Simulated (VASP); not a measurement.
# C: what the fields show

```
CELL_PARAMETERS angstrom
2.52210 0.00000 0.00000
-1.26105 2.18420 0.00000
0.00000 0.00000 4.11860
ATOMIC_POSITIONS crystal
C 0.66667 0.33333 0.93750
C 0.33333 0.66667 0.43750
C 0.66667 0.33333 0.56250
C 0.33333 0.66667 0.06250
```

Space group P6₃/mmc; computed pressure about 4 GPa in this cell.

Method: Kohn-Sham DFT of a periodic cell, PBE, VASP PAW PBE potentials, recommended in VASP.

Core electrons are frozen (PAW), and the valence fields are smoothed inside the atomic spheres.

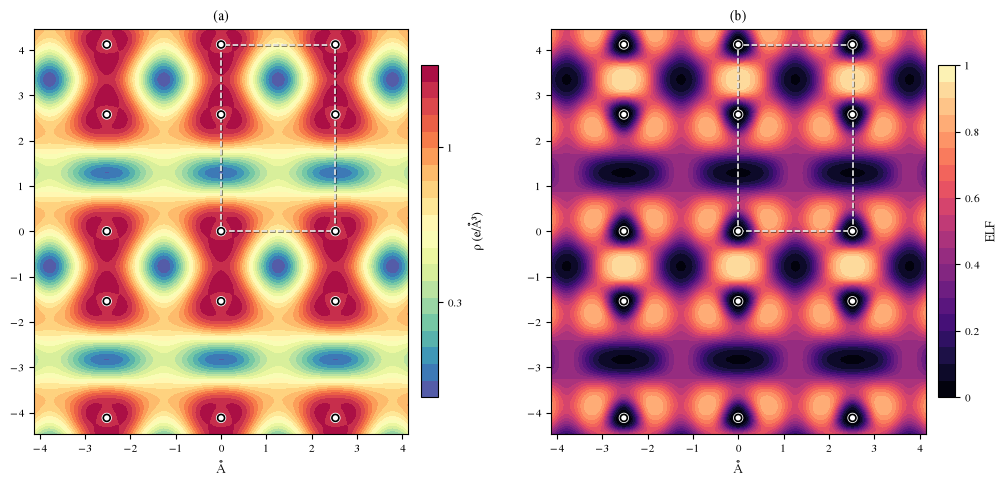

Figure 1. (a) valence charge density (pseudo); (b) electron localisation function on the (010) plane of the conventional cell. Circles mark the nuclei in the plane (C).

**Interpret the plot.**

The plane passes through C nuclei. Atoms just off the plane (C, 0.7 Å away) can leave unmarked features too. C–C (1.54 Å): ρ at the midpoint is about 1.6 e/Å³; the ELF peaks at about 0.95 between the atoms, as expected for a covalent bond. Between the atoms the lowest density in this plane is 0.14 e/Å³.

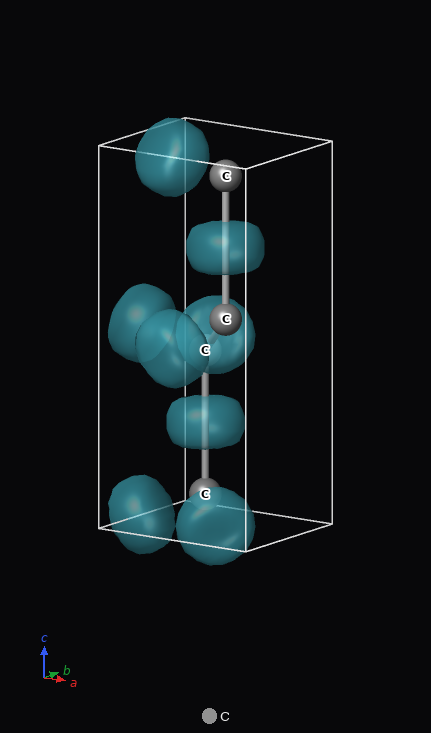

Figure 2. Isosurface of the electron localisation function at 0.8 (cyan), seen slightly off an axis. Only the valence region is drawn (cores and ρ < 0.01 e/Å³ removed). Sticks mark near contacts.

**Identify the bonds, lone pairs and shells in this picture.**

The surface consists of eight regions between bonded C–C atoms (shared pairs), counted in one cell of 4 atoms. Any copies at cell faces, edges or corners count once.

**Metal or insulator at this level of theory?**

It is gapped, with a Kohn–Sham gap of 3.4 eV on the k-point mesh (the band edges may lie off the mesh, which would make the gap smaller).

Cost: the PBE single point behind this (4 atoms in its input) took 8 s (wall time) on one MPI rank of Intel Xeon Platinum 8488C (Sapphire Rapids). The command was `mpirun -np 1 vasp_std > vasp.out`. The host was shared with other jobs.
